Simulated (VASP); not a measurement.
# HfS2: band edges, masses and strain, part 6 of 10

Wanted: where the band edges of HfS2 lie, how heavy the carriers are and how strain moves the gap. The start is a computed cell from the Materials Project.

VASP 6.6.1, plane waves and PAW; the level of theory is named at each step.

So far, least gap on mesh and path (eV): step 3 (bands on a dense mesh, PBE) 1.17; step 5 (bands with spin-orbit coupling, PBE, spin-orbit coupling) 1.11; step 8 (bands on the mesh of the strain series, PBE) 1.17.

**9. Strained cell, atoms relaxed, strain hydrostatic -0.5 %**

Level of this step: PBE; plane waves and PAW (Hf_pv, S) (VASP).

Strain can move atoms inside the cell where symmetry leaves them free, so a relaxation comes before the gap is read.

Contents of INCAR:

```
SYSTEM = HfS2
PREC = Accurate
ENCUT = 400
EDIFF = 1E-06
NELM = 100
ISMEAR = 0
SIGMA = 0.02
LREAL = .FALSE.
ALGO = Normal
GGA = PE
NBANDS = 17
LASPH = .TRUE.
LORBIT = 11
LWAVE = .FALSE.
LCHARG = .FALSE.
KPAR = 4
IBRION = 2
NSW = 30
ISIF = 2
EDIFFG = -0.003
```

Contents of POSCAR:

```
HfS2
1.0
    3.6214656800      0.0000000000      0.0000000000
   -1.8107328400      3.1362817900      0.0000000000
    0.0000000000      0.0000000000      6.0252841900
Hf S
1 2
Direct
    0.0000000000      0.0000000000      0.0000000000
    0.6666670000      0.3333330000      0.7618284402
    0.3333330000      0.6666670000      0.2381715598
```

Contents of KPOINTS:

```
Automatic mesh
0
Gamma
8 8 6
0 0 0
```

The projector-augmented-wave data sets are Hf_pv and S (PBE family, release 64).

Launch:

```
$ mpirun -np 4 vasp_std
```

What it wrote:

```text
[... set-up lines as in an earlier step ...]
 entering main loop
       N       E                     dE             d eps       ncg     rms          rms(c)
DAV:   1     0.821780038550E+02    0.82178E+02   -0.96130E+03  1708   0.932E+02
DAV:   2    -0.200883574598E+02   -0.10227E+03   -0.99785E+02  2264   0.220E+02
DAV:   3    -0.246449183223E+02   -0.45566E+01   -0.45450E+01  2264   0.426E+01
DAV:   4    -0.247005865361E+02   -0.55668E-01   -0.55642E-01  2445   0.546E+00
DAV:   5    -0.247017690820E+02   -0.11825E-02   -0.11824E-02  2351   0.723E-01    0.501E+01
DAV:   6    -0.230004064872E+02    0.17014E+01   -0.47289E+00  1963   0.105E+01    0.371E+01
DAV:   7    -0.229674117772E+02    0.32995E-01   -0.17307E+00  2327   0.758E+00    0.341E+00
DAV:   8    -0.229040644843E+02    0.63347E-01   -0.29785E-01  2054   0.309E+00    0.182E+00
DAV:   9    -0.229012135922E+02    0.28509E-02   -0.27038E-02  2291   0.998E-01    0.749E-01
DAV:  10    -0.229013260629E+02   -0.11247E-03   -0.29906E-03  2200   0.291E-01    0.364E-01
DAV:  11    -0.229013988654E+02   -0.72803E-04   -0.14842E-04  2218   0.837E-02    0.164E-01
DAV:  12    -0.229013984776E+02    0.38789E-06   -0.29346E-05  2200   0.299E-02    0.286E-02
DAV:  13    -0.229014013063E+02   -0.28287E-05   -0.63564E-06  2060   0.145E-02    0.954E-03
DAV:  14    -0.229014015708E+02   -0.26449E-06   -0.77097E-07  1791   0.556E-03
   1 F= -.22901402E+02 E0= -.22901402E+02  d E =-.229014E+02
 curvature:   0.00 expect dE= 0.000E+00 dE for cont linesearch  0.000E+00
 trial: gam= 0.00000 g(F)=  0.316E-02 g(S)=  0.000E+00 ort = 0.000E+00 (trialstep = 0.100E+01)
 search vector abs. value=  0.316E-02
 bond charge predicted
       N       E                     dE             d eps       ncg     rms          rms(c)
DAV:   1    -0.229030805458E+02   -0.16792E-02   -0.16245E-01  1718   0.184E+00    0.487E-01
DAV:   2    -0.229036239068E+02   -0.54336E-03   -0.71341E-03  2205   0.477E-01    0.293E-01
DAV:   3    -0.229036016163E+02    0.22291E-04   -0.13088E-04  2280   0.727E-02    0.118E-01
DAV:   4    -0.229035983054E+02    0.33109E-05   -0.32576E-05  2181   0.285E-02    0.353E-02
DAV:   5    -0.229035979109E+02    0.39443E-06   -0.10173E-06  1385   0.668E-03
   2 F= -.22903598E+02 E0= -.22903598E+02  d E =-.219634E-02
[...]
3 F= -.22904006E+02 E0= -.22904006E+02  d E =-.260426E-02
 curvature:  -0.83 expect dE=-0.989E-06 dE for cont linesearch -0.989E-06
 ZBRENT: interpolating
 opt :   1.6617  next Energy=   -22.904007 (dE=-0.261E-02)
 bond charge predicted
       N       E                     dE             d eps       ncg     rms          rms(c)
DAV:   1    -0.229040062427E+02   -0.11563E-06   -0.17550E-04  1736   0.601E-02    0.163E-02
DAV:   2    -0.229040069087E+02   -0.66601E-06   -0.72797E-06  2177   0.155E-02
   4 F= -.22904007E+02 E0= -.22904007E+02  d E =-.260534E-02
 curvature:  -0.84 expect dE=-0.280E-07 dE for cont linesearch -0.280E-07
 trial: gam=-0.00324 g(F)=  0.334E-07 g(S)=  0.000E+00 ort = 0.103E-04 (trialstep = 0.113E+01)
 search vector abs. value=  0.100E-09
 reached required accuracy - stopping structural energy minimisation
```

Run time: 25 s. Hardware: 4 MPI ranks of Intel Xeon Platinum 8488C (Sapphire Rapids), shared host; peak memory 0.72 GiB; 94 s of CPU time.

Parts of OUTCAR (step 9):

```text
   ENCUT  =  400.0 eV  29.40 Ry    5.42 a.u.   5.91  5.91  9.83*2*pi/ulx,y,z

   NELECT =      22.0000    total number of electrons

 E-fermi :   3.1728

 k-point     1 :       0.0000    0.0000    0.0000
  band No.  band energies     occupation
    ...
      7       0.3428      2.00000
      8       0.3428      2.00000
      9       2.9593      2.00000
     10       3.0029      2.00000
     11       3.0029      2.00000
     12       5.0654      0.00000
     13       5.0654      0.00000
     14       5.6459      0.00000
     15       8.5223      0.00000
     16       8.5223      0.00000
    ...

  Total        0.5342260      0.5342262      0.5048502      0.0000000      0.0000000      0.0000000
  in kB       12.5071581     12.5071622     11.8194198      0.0000000      0.0000000      0.0000000
  external PRESSURE =      12.2779134 kB  Pullay stress =       0.0000000 kB

 POSITION                                       TOTAL-FORCE (eV/Angst)
 -----------------------------------------------------------------------------------
      0.00000      0.00000      0.00000         0.000000      0.000000      0.000000
      1.81073      1.04543      4.57572        -0.000000     -0.000000     -0.000589
     -0.00000      2.09086      1.44956         0.000000      0.000000      0.000589
 -----------------------------------------------------------------------------------
    total drift:                                0.000000      0.000000      0.000000

  FREE ENERGIE OF THE ION-ELECTRON SYSTEM (eV)
  ---------------------------------------------------
  free  energy   TOTEN  =       -22.9040069087 eV

  energy  without entropy=      -22.9040069087  energy(sigma->0) =      -22.90400691

[... 4 parts as in an earlier step ...]

[... 13 further parts left out ...]
```

CONTCAR:

```
HfS2
   1.00000000000000
     3.6214656800000000    0.0000000000000000    0.0000000000000000
    -1.8107328400000000    3.1362817900000000    0.0000000000000000
     0.0000000000000000    0.0000000000000000    6.0252841899999998
  Hf              S
     1     2
Direct
     0.0000000000000000    0.0000000000000000    0.0000000000000000
     0.6666669999999968    0.3333330000000032    0.7594203162227107
     0.3333330000000032    0.6666669999999968    0.2405796837772894
```

Relaxation path:

| step | energy less that of the first step (eV) | largest force (eV/Å) |
| --- | --- | --- |
| 1 | 0.0000 | 0.1810 |
| 2 | -0.0022 | 0.0717 |
| 3 | -0.0026 | 0.0035 |
| 4 | -0.0026 | 0.0006 |

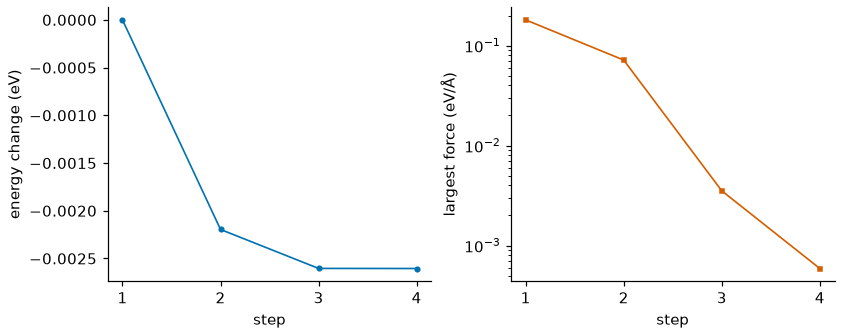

Energy and largest force along the relaxation.

The atoms that moved most (Å):

| atom | dx | dy | dz | length |
| --- | --- | --- | --- | --- |
| S3 | 0.000 | 0.000 | 0.015 | 0.015 |
| S2 | 0.000 | 0.000 | -0.015 | 0.015 |

The relaxed structure:

```xyz
3
Lattice="3.6215 0.0000 0.0000 -1.8107 3.1363 0.0000 0.0000 0.0000 6.0253" Properties=species:S:1:pos:R:3 pbc="T T T"
Hf    0.0000    0.0000    0.0000
S     1.8107    1.0454    4.5757
S     0.0000    2.0909    1.4496
```

This step gave:

- SCF cycles: 26
- bands: 17
- free energy (TOTEN): -22.90 eV
- Fermi energy: 3.173 eV
- pressure: 1.228 GPa
- valence top at k: 0, 0, 0
- gap on the k-mesh: 1.125 eV
- least direct gap on the k-mesh: 1.912 eV

The relaxation ends 0.9 meV an atom lower, with a largest force of 5.9e-4 eV/Å.

**10. Bands of the strained cell, strain hydrostatic -0.5 %**

The gap is read at the strained, relaxed geometry.

INCAR, as its differences from that of step 9:

```diff
@@ -10,3 +10,3 @@
 GGA = PE
-NBANDS = 17
+NBANDS = 24
 LASPH = .TRUE.
@@ -16,5 +16,2 @@
 KPAR = 4
-IBRION = 2
-NSW = 30
 ISIF = 2
-EDIFFG = -0.003
```

Contents of POSCAR:

```
HfS2
1.0
    3.6214656800      0.0000000000      0.0000000000
   -1.8107328400      3.1362817900      0.0000000000
    0.0000000000      0.0000000000      6.0252841900
Hf S
1 2
Direct
    0.0000000000      0.0000000000      0.0000000000
    0.6666670000      0.3333330000      0.7594203162
    0.3333330000      0.6666670000      0.2405796838
```

KPOINTS is that of step 9.

Contents of KPOINTS_OPT:

```
Line mode
16
Line-mode
Reciprocal
  0.00000000   0.00000000   0.00000000 GAMMA
  0.50000000   0.00000000   0.00000000 M

  0.50000000   0.00000000   0.00000000 M
  0.33333333   0.33333333   0.00000000 K

  0.33333333   0.33333333   0.00000000 K
  0.00000000   0.00000000   0.00000000 GAMMA

  0.00000000   0.00000000   0.00000000 GAMMA
  0.00000000   0.00000000   0.50000000 A

  0.00000000   0.00000000   0.50000000 A
  0.50000000   0.00000000   0.50000000 L

  0.50000000   0.00000000   0.50000000 L
  0.33333333   0.33333333   0.50000000 H

  0.33333333   0.33333333   0.50000000 H
  0.00000000   0.00000000   0.50000000 A

  0.50000000   0.00000000   0.50000000 L
  0.50000000   0.00000000   0.00000000 M

  0.33333333   0.33333333   0.00000000 K
  0.33333333   0.33333333   0.50000000 H
```

Launch:

```
$ mpirun -np 4 vasp_std
```

What it wrote:

```text
[... set-up lines as in an earlier step ...]
 entering main loop
       N       E                     dE             d eps       ncg     rms          rms(c)
DAV:   1     0.780981409832E+02    0.78098E+02   -0.88224E+03  2408   0.657E+02
DAV:   2    -0.198576444193E+02   -0.97956E+02   -0.93767E+02  2984   0.180E+02
DAV:   3    -0.246560351382E+02   -0.47984E+01   -0.47758E+01  3208   0.336E+01
DAV:   4    -0.247134572287E+02   -0.57422E-01   -0.57413E-01  2888   0.435E+00
DAV:   5    -0.247145246977E+02   -0.10675E-02   -0.10675E-02  3376   0.565E-01    0.493E+01
DAV:   6    -0.229986801043E+02    0.17158E+01   -0.30971E+00  2736   0.748E+00    0.361E+01
DAV:   7    -0.229686131679E+02    0.30067E-01   -0.12534E+00  2968   0.565E+00    0.420E+00
DAV:   8    -0.229084928307E+02    0.60120E-01   -0.23665E-01  2808   0.228E+00    0.143E+00
DAV:   9    -0.229036197459E+02    0.48731E-02   -0.27201E-02  3024   0.827E-01    0.718E-01
DAV:  10    -0.229039261123E+02   -0.30637E-03   -0.48603E-03  2896   0.292E-01    0.449E-01
DAV:  11    -0.229039962922E+02   -0.70180E-04   -0.12024E-04  3112   0.607E-02    0.844E-02
DAV:  12    -0.229040034185E+02   -0.71263E-05   -0.26931E-05  3016   0.242E-02    0.199E-02
DAV:  13    -0.229040065709E+02   -0.31524E-05   -0.60819E-06  3104   0.104E-02    0.602E-03
DAV:  14    -0.229040069388E+02   -0.36792E-06   -0.60706E-07  2568   0.372E-03
   1 F= -.22904007E+02 E0= -.22904007E+02  d E =-.260999E-30
 Start KPOINTS_OPT (optional k-point list driver)
k-point batch [1-50\144]
       N       E                     dE             ncg
DAV:   1    -0.470108647991E+04   -0.27289E+05     2424
DAV:   2    -0.942195722561E+04   -0.47209E+04     3064
DAV:   3    -0.964297053231E+04   -0.22101E+03     3200
DAV:   4    -0.964568561174E+04   -0.27151E+01     2928
DAV:   5    -0.964573655434E+04   -0.50943E-01     3344
DAV:   6    -0.964573782594E+04   -0.12716E-02     3016
DAV:   7    -0.964573786309E+04   -0.37156E-04     3296
DAV:   8    -0.964573786412E+04   -0.10249E-05     2096
DAV:   9    -0.964573786429E+04   -0.17681E-06     2344
[...]
k-point batch [101-144\144]
       N       E                     dE             ncg
DAV:   1    -0.472865222624E+02   -0.31106E+05     2120
DAV:   2    -0.415510977390E+04   -0.41078E+04     2728
DAV:   3    -0.434202933187E+04   -0.18692E+03     2816
DAV:   4    -0.434428126706E+04   -0.22519E+01     2584
DAV:   5    -0.434432386534E+04   -0.42598E-01     2904
DAV:   6    -0.434432492459E+04   -0.10593E-02     2600
DAV:   7    -0.434432495518E+04   -0.30590E-04     2912
DAV:   8    -0.434432495602E+04   -0.83276E-06     1832
```

It took 37 s on 4 MPI ranks; peak memory 0.88 GiB.

OUTCAR, selected parts (step 10):

```text
   NELECT =      22.0000    total number of electrons

 E-fermi :   3.1597

 k-point     1 :       0.0000    0.0000    0.0000
  band No.  band energies     occupation
    ...
      7       0.3427      2.00000
      8       0.3427      2.00000
      9       2.9592      2.00000
     10       3.0028      2.00000
     11       3.0028      2.00000
     12       5.0653      0.00000
     13       5.0654      0.00000
     14       5.6457      0.00000
     15       8.5222      0.00000
     16       8.5222      0.00000
    ...

  Total        0.5345234      0.5345236      0.5049288      0.0000000      0.0000000      0.0000000
  in kB       12.5141203     12.5141244     11.8212591      0.0000000      0.0000000      0.0000000
  external PRESSURE =      12.2831679 kB  Pullay stress =       0.0000000 kB

 POSITION                                       TOTAL-FORCE (eV/Angst)
 -----------------------------------------------------------------------------------
      0.00000      0.00000      0.00000         0.000000      0.000000      0.000000
      1.81073      1.04543      4.57572         0.000000      0.000000     -0.000270
     -0.00000      2.09086      1.44956        -0.000000      0.000000      0.000270
 -----------------------------------------------------------------------------------
    total drift:                                0.000000      0.000000      0.000000

  FREE ENERGIE OF THE ION-ELECTRON SYSTEM (eV)
  ---------------------------------------------------
  free  energy   TOTEN  =       -22.9040069388 eV

  energy  without entropy=      -22.9040069388  energy(sigma->0) =      -22.90400694

[... 7 parts as in an earlier step ...]

[... 10 further parts left out ...]
```

This step gave:

| Quantity | Value |
| --- | --- |
| SCF cycles | 14 |
| bands | 24 |
| Fermi energy | 3.160 eV |
| least gap on mesh and path | 1.120 eV |
| least direct gap on mesh and path | 1.912 eV |
| valence top at k | 0.06667, 0.06667, 0 |

Electronic bands along the path, in eV, zero at the valence-band top; v1 is the highest filled band, c1 the lowest empty one:

| point | v4 | v3 | v2 | v1 | c1 | c2 | c3 | c4 |
| --- | --- | --- | --- | --- | --- | --- | --- | --- |
| Γ | -2.66 | -0.05 | 0.00 | 0.00 | 2.06 | 2.06 | 2.64 | 5.51 |
| M | -2.43 | -2.39 | -1.81 | -1.20 | 1.28 | 4.14 | 4.20 | 6.31 |
| K | -3.44 | -2.07 | -2.07 | -1.62 | 2.70 | 3.76 | 3.76 | 5.74 |
| Γ | -2.66 | -0.05 | 0.00 | 0.00 | 2.06 | 2.06 | 2.64 | 5.51 |
| A | -2.63 | -1.69 | -0.11 | -0.11 | 2.03 | 2.03 | 2.93 | 5.86 |
| L | -2.51 | -2.31 | -1.00 | -0.90 | 1.12 | 4.13 | 4.23 | 5.83 |
| H | -3.59 | -2.07 | -1.78 | -1.78 | 2.86 | 3.42 | 3.42 | 6.30 |
| A | -2.63 | -1.69 | -0.11 | -0.11 | 2.03 | 2.03 | 2.93 | 5.86 |
| jump to L | -2.51 | -2.31 | -1.00 | -0.90 | 1.12 | 4.13 | 4.23 | 5.83 |
| M | -2.43 | -2.39 | -1.81 | -1.20 | 1.28 | 4.14 | 4.20 | 6.31 |
| jump to K | -3.44 | -2.07 | -2.07 | -1.62 | 2.70 | 3.76 | 3.76 | 5.74 |
| H | -3.59 | -2.07 | -1.78 | -1.78 | 2.86 | 3.42 | 3.42 | 6.30 |

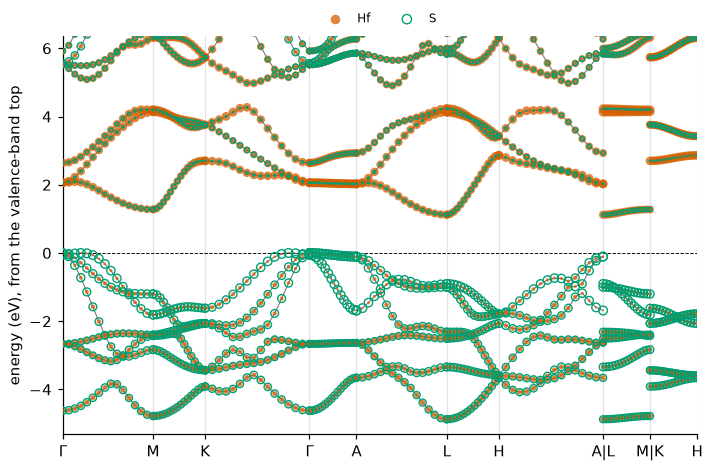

Electronic bands along the path; dots are coloured as in the legend, and their area grows with the weight.

For the least gap on mesh and path, step 8 gave 1.17 eV; this run, with strain hydrostatic -0.5 %, gives 1.12 eV.

**11. Strained cell, atoms relaxed, strain hydrostatic 0.5 %**

INCAR, as its differences from that of step 10:

```diff
@@ -10,3 +10,3 @@
 GGA = PE
-NBANDS = 24
+NBANDS = 17
 LASPH = .TRUE.
@@ -16,2 +16,5 @@
 KPAR = 4
+IBRION = 2
+NSW = 30
 ISIF = 2
+EDIFFG = -0.003
```

Contents of POSCAR:

```
HfS2
1.0
    3.6578623200      0.0000000000      0.0000000000
   -1.8289311600      3.1678022100      0.0000000000
    0.0000000000      0.0000000000      6.0858398100
Hf S
1 2
Direct
    0.0000000000      0.0000000000      0.0000000000
    0.6666670000      0.3333330000      0.7618284402
    0.3333330000      0.6666670000      0.2381715598
```

KPOINTS is that of step 10.

Launch:

```
$ mpirun -np 4 vasp_std
```

What it wrote:

```text
[... set-up lines as in an earlier step ...]
 entering main loop
       N       E                     dE             d eps       ncg     rms          rms(c)
DAV:   1     0.793000757004E+02    0.79300E+02   -0.95490E+03  1724   0.929E+02
DAV:   2    -0.201596178122E+02   -0.99460E+02   -0.96620E+02  2231   0.215E+02
DAV:   3    -0.247419479992E+02   -0.45823E+01   -0.45710E+01  2274   0.425E+01
DAV:   4    -0.247969950452E+02   -0.55047E-01   -0.55017E-01  2434   0.543E+00
[...]
DAV:  12    -0.229097925292E+02   -0.29616E-05   -0.24954E-05  2232   0.268E-02    0.303E-02
DAV:  13    -0.229097953068E+02   -0.27777E-05   -0.68789E-06  2069   0.146E-02    0.767E-03
DAV:  14    -0.229097955283E+02   -0.22149E-06   -0.88475E-07  1846   0.606E-03
   1 F= -.22909796E+02 E0= -.22909796E+02  d E =-.229098E+02
[...]
2 F= -.22912063E+02 E0= -.22912063E+02  d E =-.226792E-02
[...]
3 F= -.22912584E+02 E0= -.22912584E+02  d E =-.278813E-02
[...]
4 F= -.22912586E+02 E0= -.22912586E+02  d E =-.279075E-02
[...]
reached required accuracy - stopping structural energy minimisation
```

Wall time 28 s (4 MPI ranks); peak memory 0.73 GiB.

OUTCAR, selected parts (step 11):

```text
  Total       -0.1784130     -0.1784130      0.3782252      0.0000000      0.0000000     -0.0000000
  in kB       -4.0535082     -4.0535095      8.5932038      0.0000000      0.0000000     -0.0000000
  external PRESSURE =       0.1620620 kB  Pullay stress =       0.0000000 kB

 POSITION                                       TOTAL-FORCE (eV/Angst)
 -----------------------------------------------------------------------------------
      0.00000      0.00000      0.00000        -0.000000      0.000000      0.000000
      1.82893      1.05593      4.65168        -0.000000      0.000000      0.000029
     -0.00000      2.11187      1.43416         0.000000      0.000000     -0.000029
 -----------------------------------------------------------------------------------
    total drift:                                0.000000     -0.000000      0.000000

  FREE ENERGIE OF THE ION-ELECTRON SYSTEM (eV)
  ---------------------------------------------------
  free  energy   TOTEN  =       -22.9125862808 eV

  energy  without entropy=      -22.9125862808  energy(sigma->0) =      -22.91258628

[... 2 parts as in an earlier step ...]

[... 2 further parts left out ...]
[key lines of the parts left out:]
E-fermi :   2.8694
```

The steps of the relaxation:

| step | energy less that of the first step (eV) | largest force (eV/Å) |
| --- | --- | --- |
| 1 | 0.0000 | 0.1807 |
| 2 | -0.0023 | 0.0780 |
| 3 | -0.0028 | 0.0053 |
| 4 | -0.0028 | 0.0000 |

The atoms that moved most (Å):

| atom | dx | dy | dz | length |
| --- | --- | --- | --- | --- |
| S2 | 0.000 | 0.000 | 0.015 | 0.015 |
| S3 | 0.000 | 0.000 | -0.015 | 0.015 |

The relaxed structure:

```xyz
3
Lattice="3.6579 0.0000 0.0000 -1.8289 3.1678 0.0000 0.0000 0.0000 6.0858" Properties=species:S:1:pos:R:3 pbc="T T T"
Hf    0.0000    0.0000    0.0000
S     1.8289    1.0559    4.6517
S     0.0000    2.1119    1.4342
```

The relaxation ends 0.9 meV an atom lower, with a largest force of 2.9e-5 eV/Å.

(Continued in part 7 of 10.)

[Lines on the potential files, build, host, timing and source positions are cut from VASP's logs without a mark.]

[Logs are printed without paths, hosts, clocks, repeated set-up lines and the standing remarks that a program may print on its own settings, such as how far it seeks lower states.]

[Hosts, paths, dates, database ids (printed as entryN), source tags and the programs' standing remarks are cut or masked in the printed files.]

[In band tables of VASP the shares of atoms and orbitals are scaled to a sum of 1 inside the atoms' spheres.]
